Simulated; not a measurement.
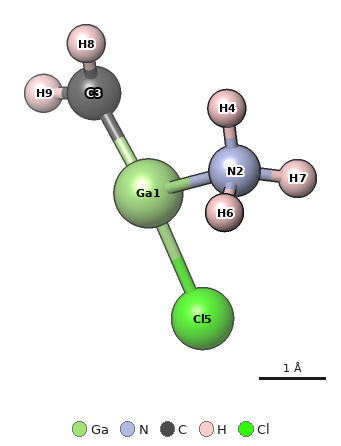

**Figure 1.** The input geometry (ball-and-stick view, seen at a tilt; atoms are numbered from 1 in the order of the input). Sticks mark near contacts.

# Single-point calculation, with input and output: CH₅ClGaN

System: CH₅ClGaN.
Method: RKS PBE0-D4/def2-TZVPP.

The geometry is the product side of a reaction. The reaction was set up to form N2–H4 and to break Ga1–N2 and C3–H4 (atoms counted from 1 in the order of the input); sticks are drawn by distance alone. The geometry comes from this level: PBE0-D4/def2-TZVP.

Input file
```yaml
crystal:
  periodic: [false, false, false]
  atoms:
    - {symbol: Ga, position_ang: [-0.547983, 0.525499, 0.468079]}
    - {symbol: N, position_ang: [1.395088, -0.161869, 0.028683]}
    - {symbol: C, position_ang: [-1.756122, -0.280088, -0.604238]}
    - {symbol: H, position_ang: [1.363085, -0.757761, -0.792278]}
    - {symbol: Cl, position_ang: [-0.049030, 1.399406, 2.375255]}
    - {symbol: H, position_ang: [2.046796, 0.596346, -0.141917]}
    - {symbol: H, position_ang: [1.753000, -0.703990, 0.808678]}
    - {symbol: H, position_ang: [-1.404339, -0.625801, -1.573034]}
    - {symbol: H, position_ang: [-2.800396, 0.008159, -0.569227]}
basis:
  gaussian: {orbitals: def2-TZVPP}
hamiltonian: {xc: pbe0, dispersion: d4}
output: {orbitals: {seedname: orbitals}}
```

Machine: 4 threads of Arm Neoverse N1, 23 GiB of memory available, shared host.

Launch command:
```bash
dft run in.yaml --threads 4 --pin off --events-out ev --progress --plain --max-ram 9574MiB
```

The program's output
```
Functional definition: PBE0
  name "PBE0"
  cite "Adamo & Barone, J. Chem. Phys. 110, 6158 (1999) doi:10.1063/1.478522"
  cite "Perdew, Burke & Ernzerhof, Phys. Rev. Lett. 77, 3865 (1996) doi:10.1103/PhysRevLett.77.3865"
  parent pbe
  parameter a = 0.25
  parameter kappa = 0.804
  parameter beta = 0.06672455060314922
  exchange = (1 - a)*pbe_x(kappa = kappa, mu = beta*pi^2/3) + a*exact_x
  correlation = pbe_c(beta = beta)
1368 factors; their error is unknown
mean field evaluation 1: about -67481.9757 eV, gradient 8.3e1 eV
mean field evaluation 2: about -67451.7386 eV, gradient 1.2e2 eV
mean field evaluation 4: about -67496.5107 eV, gradient 1.2e1 eV
mean field evaluation 8: about -67496.8139 eV, gradient 2.5e-1 eV
mean field evaluation 16: about -67497.0320 eV, gradient 1.8e-4 eV
mean field -67497.03197243 eV, -2480.4701738552 hartree, gradient 2.0e-5 eV, S^2 0.000000; 0 other end points of the search recorded, 0 dependent functions left out
reference -67497.03200307 eV, -2480.4701749813 hartree; 33, 33 occupied and 189, 189 virtual orbitals, 1368 factors
Total energy: -67497.19285153 eV, -2480.4760860533 hartree
```

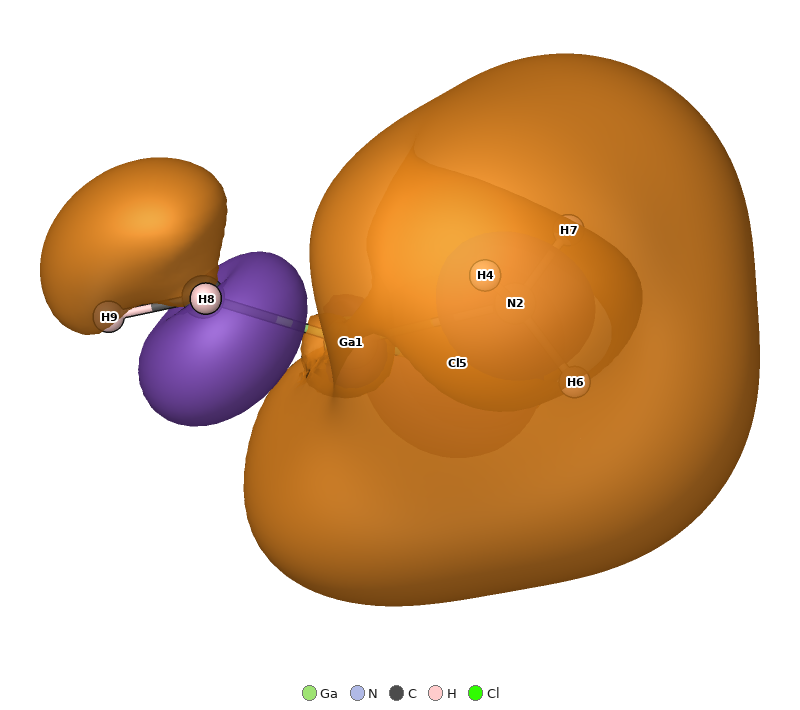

**Figure 2.** One frontier orbital at ±0.06 Å⁻³ᐟ² (orange and purple are the two phases), seen from the side. The LUMO, at −0.77 eV. By Hirshfeld shares it lies mainly on Ga1 (30 %), H6 (15 %), N2 (10 %), H7 (10 %) and C3 (10 %).

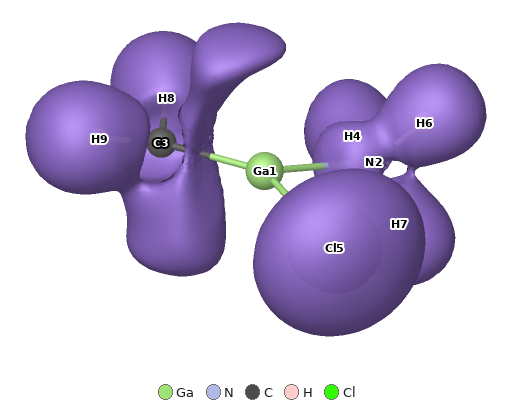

**Figure 3.** Isosurface of the ELF at 0.75 (purple), seen at an oblique angle. Core shells and regions of very low density are left out. Profiles from the grid: C–Ga (1.81 Å): the ELF peaks at about 0.80 in the valence shell of C, 0.7 Å from its nucleus, and is about 0.40 at the midpoint. Ga–N (2.11 Å): the ELF peaks at about 0.95 in the valence shell of N, 0.7 Å from its nucleus, and is about 0.35 at the midpoint.

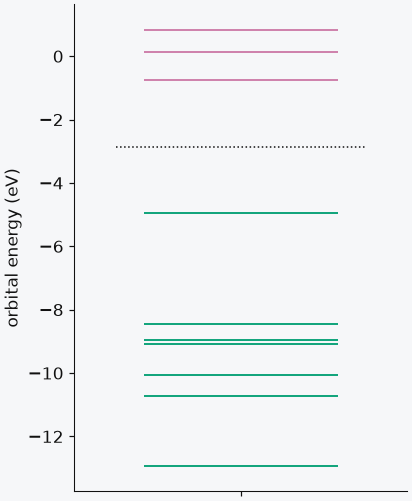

**Figure 4.** Orbital energies near the frontier; the dotted line parts filled from empty levels, and levels within 0.02 eV of each other stand side by side. Highest filled −4.94 eV, lowest empty −0.77 eV, 4.17 eV apart.

Summary

```tsv
quantity	value
outcome	converged
total energy	−67497.1929 eV
mean-field energy	−67497.0320 eV
dispersion energy	−0.1608 eV
SCF solution under orbital rotations	stable
HOMO	−4.94 eV
LUMO	−0.77 eV
wall time	4.6 s (CPU time 17 s)
peak memory	0.57 GiB
```
